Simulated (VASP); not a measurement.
# EuZn2As2: magnetic orders

Aim: compare collinear orders of EuZn2As2. The start is a computed cell from the Materials Project.

Main program and level: VASP 6.6.1; PBE, DFT+U (Eu f 6 eV), spin-polarised, from parallel moments; plane waves and PAW (Eu, Zn, As), in the first sound run; inputs show where later runs differ.

### Step 1. The structure

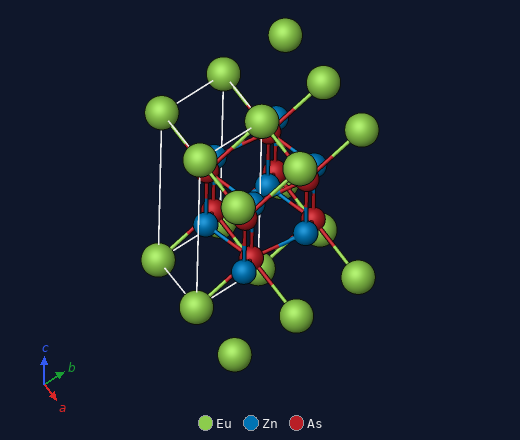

The cell as given, slightly off an axis (europium green, zinc blue, arsenic red). 2×2×1 cells are drawn. Bonds to atoms that aren't drawn are left out. Some periodic images of atoms are drawn too.

Structure file:

```cif
data_structure
_symmetry_space_group_name_H-M 'P-3m1'
_symmetry_Int_Tables_number 164
_cell_length_a 4.2070
_cell_length_b 4.2070
_cell_length_c 7.0876
_cell_angle_alpha 90.000
_cell_angle_beta 90.000
_cell_angle_gamma 120.000
_cell_volume 108.64
loop_
_atom_site_label
_atom_site_type_symbol
_atom_site_symmetry_multiplicity
_atom_site_Wyckoff_symbol
_atom_site_fract_x
_atom_site_fract_y
_atom_site_fract_z
_atom_site_occupancy
Eu1 Eu 1 a 0.00000 0.00000 0.00000 1
Zn1 Zn 2 d 0.66667 0.33333 0.36751 1
As1 As 2 d 0.66667 0.33333 0.73305 1
```

### Step 2. Magnetic order, 5 atoms, start order ferro

Each run starts from other signs of the moments at the same geometry and cutoff; gentle mixing helps it keep them. Any wave vector in a name is a fraction of the reciprocal vectors of the first cell as typed.

Input file INCAR:

```
SYSTEM = EuZn2As2
PREC = Accurate
ENCUT = 420
EDIFF = 1E-06
NELM = 150
ISMEAR = -1
SIGMA = 0.15
LREAL = .FALSE.
ALGO = Normal
GGA = PE
NBANDS = 33
ISPIN = 2
MAGMOM = 7 0 0 0 0
LDAU = .TRUE.
LDAUTYPE = 2
LDAUL = 3 -1 -1
LDAUU = 6 0 0
LDAUJ = 0 0 0
LDAUPRINT = 1
LASPH = .TRUE.
LMAXMIX = 6
AMIX = 0.2
BMIX = 1E-04
AMIX_MAG = 0.8
BMIX_MAG = 1E-04
LORBIT = 11
LWAVE = .FALSE.
LCHARG = .TRUE.
KPAR = 4
```

Input file POSCAR:

```
EuZn2As2
1.0
    4.2070070711      0.0000000000      0.0000000000
   -2.1035035355      3.6433749974      0.0000000000
    0.0000000000      0.0000000000      7.0875974526
Eu Zn As
1 2 2
Direct
    0.0000000000      0.0000000000      0.0000000000
    0.6666666700      0.3333333300      0.3675067300
    0.3333333300      0.6666666700      0.6324932700
    0.6666666700      0.3333333300      0.7330531300
    0.3333333300      0.6666666700      0.2669468700
```

Input file KPOINTS:

```
Automatic mesh
0
Gamma
10 10 6
0 0 0
```

The projector-augmented-wave data sets are Eu, Zn and As (PBE family, release 64).

On the command line:

```console
$ mpirun -np 4 vasp_std
```

The program printed:

```text
[banner, memory and clock lines left out]
running    4 mpi-ranks, on    1 nodes
 distrk:  each k-point on    1 cores,    4 groups
 distr:  one band on    1 cores,    1 groups

 POSCAR found type information on POSCAR EuZnAs
 POSCAR found :  3 types and       5 ions
 LDA part: xc-table for (Slater+PW92), standard interpolation
 POSCAR, INCAR and KPOINTS ok, starting setup
 FFT: planning ... GRIDC
 FFT: planning ... GRID_SOFT
 FFT: planning ... GRID
 WAVECAR not read
 entering main loop
       N       E                     dE             d eps       ncg     rms          rms(c)
DAV:   1     0.316028198969E+03    0.31603E+03   -0.19271E+04 12280   0.444E+03
DAV:   2     0.412247189708E+02   -0.27480E+03   -0.24680E+03 11625   0.422E+02
DAV:   3    -0.155270081568E+02   -0.56752E+02   -0.55303E+02 12393   0.165E+02
DAV:   4    -0.205190427285E+02   -0.49920E+01   -0.49713E+01 16574   0.437E+01
DAV:   5    -0.208562106358E+02   -0.33717E+00   -0.33677E+00 18380   0.116E+01    0.343E+01
DAV:   6    -0.256314566959E+02   -0.47752E+01   -0.44000E+00 16222   0.336E+01    0.183E+01
DAV:   7    -0.256419194388E+02   -0.10463E-01   -0.23724E+00 15430   0.303E+01    0.129E+01
DAV:   8    -0.256354894978E+02    0.64299E-02   -0.56919E-01 15800   0.109E+01    0.931E+00
DAV:   9    -0.256384059340E+02   -0.29164E-02   -0.81877E-02 17839   0.257E+00    0.511E+00
DAV:  10    -0.256452496443E+02   -0.68437E-02   -0.36186E-02 14312   0.249E+00    0.311E+00
DAV:  11    -0.256429489294E+02    0.23007E-02   -0.22715E-02 15664   0.259E+00    0.117E+00
DAV:  12    -0.256421928228E+02    0.75611E-03   -0.31728E-03 15920   0.402E-01    0.772E-01
DAV:  13    -0.256422910391E+02   -0.98216E-04   -0.42270E-04 14336   0.144E-01    0.873E-01
DAV:  14    -0.256419920258E+02    0.29901E-03   -0.51639E-04 14816   0.181E-01    0.819E-01
DAV:  15    -0.256419154789E+02    0.76547E-04   -0.75784E-04 12872   0.235E-01    0.501E-01
DAV:  16    -0.256419067319E+02    0.87470E-05   -0.19715E-04 13991   0.193E-01    0.281E-01
DAV:  17    -0.256419043932E+02    0.23387E-05   -0.48378E-05 15738   0.819E-02    0.224E-01
DAV:  18    -0.256419009120E+02    0.34812E-05   -0.16413E-05 13246   0.351E-02    0.101E-01
DAV:  19    -0.256419008017E+02    0.11024E-06   -0.32720E-06  9521   0.270E-02
   1 F= -.25641901E+02 E0= -.25631370E+02  d E =-.210608E-01  mag=     6.9931
```

Wall time 79 s (4 MPI ranks of AMD EPYC 9R45, shared host); peak memory 1.8 GiB; 4.7 min of CPU time.

Lines that name or quote the potential files are left out of all logs, and their timing lines are given in words.

From OUTCAR (step 2):

```text
ion  position               nearest neighbor table
   1  0.000  0.000  0.000-   4 3.08   5 3.08   5 3.08   4 3.08   4 3.08   5 3.08
   2  0.667  0.333  0.368-   5 2.53   5 2.53   5 2.53   4 2.59
   3  0.333  0.667  0.632-   4 2.53   4 2.53   4 2.53   5 2.59
   4  0.667  0.333  0.733-   3 2.53   3 2.53   3 2.53   2 2.59   1 3.08   1 3.08   1 3.08
   5  0.333  0.667  0.267-   2 2.53   2 2.53   2 2.53   3 2.59   1 3.08   1 3.08   1 3.08

  LATTYP: Found a hexagonal cell.
 ALAT       =     4.2070070711
 C/A-ratio  =     1.6847125124

 Subroutine GETGRP returns: Found 12 space group operations
 (whereof 12 operations were pure point group operations)

The static configuration has the point symmetry D_3d.

 Found     72 irreducible k-points:

   k-points           NKPTS =     72   k-points in BZ     NKDIM =     72   number of bands    NBANDS=     33

   dimension x,y,z NGX =    28 NGY =   28 NGZ =   48
   dimension x,y,z NGXF=    56 NGYF=   56 NGZF=   96

   ENCUT  =  420.0 eV  30.87 Ry    5.56 a.u.   7.03  7.03 11.84*2*pi/ulx,y,z

   NELECT =      51.0000    total number of electrons

 k-points in reciprocal lattice and weights: Automatic mesh
   0.00000000  0.00000000  0.00000000       0.002
   0.10000000 -0.00000000  0.00000000       0.010
   0.20000000 -0.00000000  0.00000000       0.010
   0.30000000  0.00000000  0.00000000       0.010
   0.40000000  0.00000000  0.00000000       0.010
   0.50000000  0.00000000  0.00000000       0.005
   0.10000000  0.10000000  0.00000000       0.010
   0.20000000  0.10000000  0.00000000       0.020
   0.30000000  0.10000000  0.00000000       0.020
[...]
0.40000000  0.20000000  0.50000000       0.010
   0.30000000  0.30000000  0.50000000       0.010

atom =   1  type =  1  l = 3

 onsite density matrix

spin component  1

  0.9723 -0.0000 -0.0000 -0.0011 -0.0000 -0.0000 -0.0000
 -0.0000  0.9734 -0.0000 -0.0000  0.0033  0.0000 -0.0000
 -0.0000 -0.0000  0.9725 -0.0000  0.0000  0.0033  0.0000
 -0.0011 -0.0000 -0.0000  0.9763 -0.0000 -0.0000 -0.0000
 -0.0000  0.0033  0.0000 -0.0000  0.9725  0.0000 -0.0000
 -0.0000  0.0000  0.0033 -0.0000  0.0000  0.9734  0.0000
 -0.0000 -0.0000  0.0000 -0.0000 -0.0000  0.0000  0.9761

spin component  2

  0.0012 -0.0000 -0.0000  0.0009 -0.0000 -0.0000  0.0000
 -0.0000  0.0022  0.0000 -0.0000 -0.0004 -0.0000  0.0000
 -0.0000  0.0000  0.0011 -0.0000  0.0000 -0.0004  0.0000
  0.0009 -0.0000 -0.0000  0.0010 -0.0000 -0.0000  0.0000
 -0.0000 -0.0004  0.0000 -0.0000  0.0011 -0.0000 -0.0000
 -0.0000 -0.0000 -0.0004 -0.0000 -0.0000  0.0022 -0.0000
  0.0000  0.0000  0.0000  0.0000 -0.0000 -0.0000  0.0006

 occupancies and eigenvectors

  o =  0.0001  v =  0.0000  0.0000  0.0000  0.0000  0.0000  0.0000  0.0000 -0.6780  0.0000 -0.0000  0.7350 -0.0000  0.0000 -0.0000      0.0000  0.0000  0.0000  0.0000  0.0000  0.0000  0.0000  0.0000  0.0000  0.0000  0.0000  0.0000  0.0000  0.0000
  o =  0.0006  v =  0.0000  0.0000  0.0000  0.0000  0.0000  0.0000  0.0000  0.0000 -0.0000  0.0000  0.0000 -0.0000  0.0000 -1.0000      0.0000  0.0000  0.0000  0.0000  0.0000  0.0000  0.0000  0.0000  0.0000  0.0000  0.0000  0.0000  0.0000  0.0000
  o =  0.0010  v =  0.0000  0.0000  0.0000  0.0000  0.0000  0.0000  0.0000  0.0000 -0.0818  0.9178  0.0000 -0.2871  0.2616  0.0000      0.0000  0.0000  0.0000  0.0000  0.0000  0.0000  0.0000  0.0000  0.0000  0.0000  0.0000  0.0000  0.0000  0.0000
  o =  0.0010  v =  0.0000  0.0000  0.0000  0.0000  0.0000  0.0000  0.0000 -0.0000 -0.2616 -0.2871 -0.0000 -0.9178 -0.0818  0.0000      0.0000  0.0000  0.0000  0.0000  0.0000  0.0000  0.0000  0.0000  0.0000  0.0000  0.0000  0.0000  0.0000  0.0000
  o =  0.0020  v =  0.0000  0.0000  0.0000  0.0000  0.0000  0.0000  0.0000  0.7350  0.0000 -0.0000  0.6780 -0.0000  0.0000  0.0000      0.0000  0.0000  0.0000  0.0000  0.0000  0.0000  0.0000  0.0000  0.0000  0.0000  0.0000  0.0000  0.0000  0.0000
  o =  0.0024  v =  0.0000  0.0000  0.0000  0.0000  0.0000  0.0000  0.0000 -0.0000 -0.3084 -0.2596 -0.0000  0.0879  0.9109 -0.0000      0.0000  0.0000  0.0000  0.0000  0.0000  0.0000  0.0000  0.0000  0.0000  0.0000  0.0000  0.0000  0.0000  0.0000
  o =  0.0024  v =  0.0000  0.0000  0.0000  0.0000  0.0000  0.0000  0.0000 -0.0000  0.9109 -0.0879 -0.0000 -0.2596  0.3084  0.0000      0.0000  0.0000  0.0000  0.0000  0.0000  0.0000  0.0000  0.0000  0.0000  0.0000  0.0000  0.0000  0.0000  0.0000
  o =  0.9696  v =  0.0000  0.1939  0.7197 -0.0000 -0.2219 -0.6287 -0.0000  0.0000  0.0000  0.0000  0.0000  0.0000  0.0000  0.0000      0.0000  0.0000  0.0000  0.0000  0.0000  0.0000  0.0000  0.0000  0.0000  0.0000  0.0000  0.0000  0.0000  0.0000
  o =  0.9696  v = -0.0000  0.6287 -0.2219  0.0000 -0.7197  0.1939 -0.0000  0.0000  0.0000  0.0000  0.0000  0.0000  0.0000  0.0000      0.0000  0.0000  0.0000  0.0000  0.0000  0.0000  0.0000  0.0000  0.0000  0.0000  0.0000  0.0000  0.0000  0.0000
  o =  0.9720  v =  0.9684  0.0000  0.0000  0.2494  0.0000  0.0000  0.0000  0.0000  0.0000  0.0000  0.0000  0.0000  0.0000  0.0000      0.0000  0.0000  0.0000  0.0000  0.0000  0.0000  0.0000  0.0000  0.0000  0.0000  0.0000  0.0000  0.0000  0.0000
  o =  0.9761  v =  0.0000 -0.0000  0.0000 -0.0000 -0.0000  0.0000 -1.0000  0.0000  0.0000  0.0000  0.0000  0.0000  0.0000  0.0000      0.0000  0.0000  0.0000  0.0000  0.0000  0.0000  0.0000  0.0000  0.0000  0.0000  0.0000  0.0000  0.0000  0.0000
  o =  0.9763  v =  0.0000  0.2219 -0.6287 -0.0000  0.1939 -0.7197 -0.0000  0.0000  0.0000  0.0000  0.0000  0.0000  0.0000  0.0000      0.0000  0.0000  0.0000  0.0000  0.0000  0.0000  0.0000  0.0000  0.0000  0.0000  0.0000  0.0000  0.0000  0.0000
  o =  0.9763  v =  0.0000 -0.7197 -0.1939 -0.0000 -0.6287 -0.2219  0.0000  0.0000  0.0000  0.0000  0.0000  0.0000  0.0000  0.0000      0.0000  0.0000  0.0000  0.0000  0.0000  0.0000  0.0000  0.0000  0.0000  0.0000  0.0000  0.0000  0.0000  0.0000
  o =  0.9765  v =  0.2494  0.0000  0.0000 -0.9684  0.0000  0.0000  0.0000  0.0000  0.0000  0.0000  0.0000  0.0000  0.0000  0.0000      0.0000  0.0000  0.0000  0.0000  0.0000  0.0000  0.0000  0.0000  0.0000  0.0000  0.0000  0.0000  0.0000  0.0000

 average (electrostatic) potential at core
       1 -37.4997       2 -36.2847       3 -36.2847       4 -50.7481       5 -50.7481

 E-fermi :   3.6669

 spin component 1
 k-point     1 :       0.0000    0.0000    0.0000
  band No.  band energies     occupation
    ...
     23       2.2558      0.99992
     24       2.3160      0.99988
     25       2.3160      0.99988
     26       2.3721      0.99982
     27       3.5781      0.64374
     28       3.6986      0.44733
     29       3.6986      0.44733
     30       3.9537      0.12876
     31       4.1912      0.02944
     32       5.1666      0.00005
    ...

 k-point     2 :       0.1000   -0.0000    0.0000
  band No.  band energies     occupation
    ...
     25       2.3261      0.99987
     26       2.3846      0.99981
     27       2.8309      0.99622
     28       3.3965      0.85842
     29       3.4152      0.84262
     30       4.5006      0.00384
     31       4.6925      0.00107
     32       5.5176      0.00000
     33       6.3304      0.00000

 k-point     3 :       0.2000   -0.0000    0.0000
  band No.  band energies     occupation
    ...
     25       2.3184      0.99988
     26       2.4079      0.99977
     27       2.4512      0.99970
     28       2.9323      0.99259
     29       2.9389      0.99226
     30       4.6615      0.00132
     31       5.2059      0.00003
     32       6.1268      0.00000
     33       6.6434      0.00000

 k-point     4 :       0.3000    0.0000    0.0000
  band No.  band energies     occupation
    ...
     25       2.3144      0.99988
     26       2.3647      0.99983
     27       2.3986      0.99979
     28       2.5673      0.99935
     29       2.5987      0.99919
     30       4.2633      0.01841
     31       5.6930      0.00000
     32       6.5666      0.00000
     33       7.0818      0.00000

 k-point     5 :       0.4000    0.0000    0.0000
  band No.  band energies     occupation
    ...
     25       2.3105      0.99988
     26       2.3389      0.99986
     27       2.3494      0.99985
     28       2.4216      0.99975
     29       2.4995      0.99958
     30       3.9528      0.12942
     31       6.0103      0.00000
     32       6.4600      0.00000
     33       7.4236      0.00000

 k-point     6 :       0.5000    0.0000    0.0000
  band No.  band energies     occupation
    ...
     25       2.3078      0.99988
     26       2.3287      0.99987
     27       2.3366      0.99986
     28       2.3942      0.99979
     29       2.4866      0.99962
     30       3.8388      0.24116
     31       6.0660      0.00000
     32       6.3105      0.00000
     33       7.7562      0.00000

  Total        1.4688707      1.4688707      1.7157437      0.0000000      0.0000000      0.0000000
  in kB       21.6629704     21.6629704     25.3038629      0.0000000      0.0000000      0.0000000
  external PRESSURE =      22.8766012 kB  Pullay stress =       0.0000000 kB

  energy-cutoff  :      420.00
  volume of cell :      108.64
      direct lattice vectors                 reciprocal lattice vectors
     4.207007071  0.000000000  0.000000000     0.237698673  0.137235393  0.000000000
    -2.103503535  3.643374997  0.000000000     0.000000000  0.274470786  0.000000000
     0.000000000  0.000000000  7.087597453     0.000000000  0.000000000  0.141091534

 POSITION                                       TOTAL-FORCE (eV/Angst)
 -----------------------------------------------------------------------------------
      0.00000      0.00000      0.00000         0.000000      0.000000      0.000000
      2.10350      1.21446      2.60474        -0.000000     -0.000000      0.004165
     -0.00000      2.42892      4.48286         0.000000      0.000000     -0.004165
      2.10350      1.21446      5.19559        -0.000000     -0.000000      0.077406
     -0.00000      2.42892      1.89201         0.000000      0.000000     -0.077406
 -----------------------------------------------------------------------------------
    total drift:                                0.000000      0.000000      0.000000

  FREE ENERGIE OF THE ION-ELECTRON SYSTEM (eV)
  ---------------------------------------------------
  free  energy   TOTEN  =       -25.6419008017 eV

  energy  without entropy=      -25.6208400244  energy(sigma->0) =      -25.63137041

 total charge
# of ion       s       p       d       f       tot
--------------------------------------------------
    1        2.033   5.771   0.296   6.818  14.918
    2        0.547   0.442   9.758   0.000  10.747
    3        0.547   0.442   9.758   0.000  10.747
    4        1.205   1.610   0.024   0.000   2.839
    5        1.205   1.610   0.024   0.000   2.839
--------------------------------------------------
tot          5.538   9.875  19.858   6.818  42.089

 magnetization (x)
# of ion       s       p       d       f       tot
--------------------------------------------------
    1       -0.014  -0.115   0.056   6.800   6.727
    2       -0.002  -0.004  -0.001   0.000  -0.007
    3       -0.002  -0.004  -0.001   0.000  -0.007
    4       -0.004  -0.024   0.002   0.000  -0.026
    5       -0.004  -0.024   0.002   0.000  -0.026
--------------------------------------------------
tot         -0.026  -0.171   0.058   6.800   6.661

[... 6 further parts left out ...]
```

The cell holds one magnetic atom, so no antiferromagnetic order fits into it.

This step gave:

```
electronic cycles                                 : 19
electrons                                         : 51
free energy (TOTEN)                               : -25.64 eV
energy at zero smearing                           : -25.63 eV
Fermi energy                                      : 3.667 eV
moment of the cell, from the last line of the log : 6.99 μB
metallic                                          : yes
```

Spin moment in the PAW sphere by atom:

```csv
atom,spin moment in the PAW sphere (μB)
Eu1,6.73
Zn2,-0.01
Zn3,-0.01
As4,-0.03
As5,-0.03
```

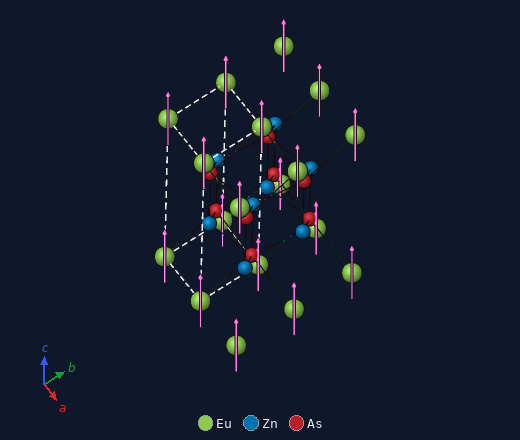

Spin moment in the PAW sphere as arrows, the longest 6.73 μB. Up and down stand for the sign. Arrows give size and sign along the axis of quantisation, drawn up and down the page. Bonds to atoms that aren't drawn are left out. 2×2×1 cells are drawn. Some periodic images of atoms are drawn too.

Force by atom:

```csv
atom,x (eV/Å),y (eV/Å),z (eV/Å),size
Eu1,0.0000,0.0000,0.0000,0.0000
Zn2,0.0000,0.0000,0.0042,0.0042
Zn3,0.0000,0.0000,-0.0042,0.0042
As4,0.0000,0.0000,0.0774,0.0774
As5,0.0000,0.0000,-0.0774,0.0774
```

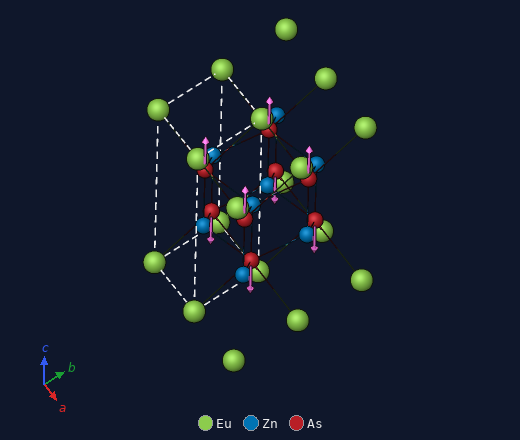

Force as arrows, the longest 0.0774 eV/Å. Bonds to atoms that aren't drawn are left out. 2×2×1 cells are drawn. Some periodic images of atoms are drawn too.

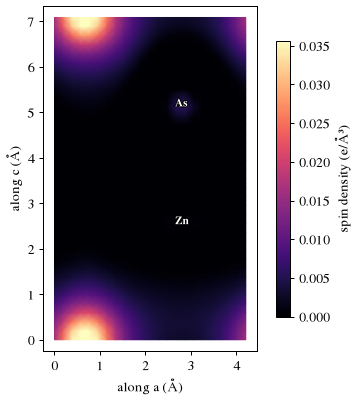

Spin density in the ac plane at fractional y = 0.333, with atoms of Zn and As within 0.2 Å of it.

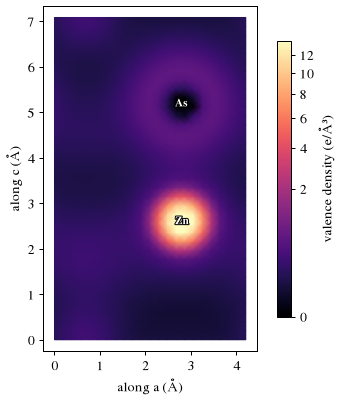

Valence density in the ac plane at fractional y = 0.333, with atoms of Zn and As within 0.2 Å of it. It is the smooth field of the valence electrons, not physical close to the nuclei. The colour scale is stretched toward low values.

The largest moment at the end is 6.73 μB, and the moments of the cell sum to 6.99 μB.

(Part 1 of 4 ends here.)

[Lines on the potential files, build, host, timing and source positions are cut from VASP's logs without a mark.]

[Logs are printed without paths, hosts, clocks, repeated set-up lines and the standing remarks that a program may print on its own settings, such as how far it seeks lower states.]

[Hosts, paths, dates, database ids (printed as entryN), source tags and the programs' standing remarks are cut or masked in the printed files.]

[Runs that stopped without an error message from VASP are left out.]

[In band tables of VASP the shares of atoms and orbitals are scaled to a sum of 1 inside the atoms' spheres.]
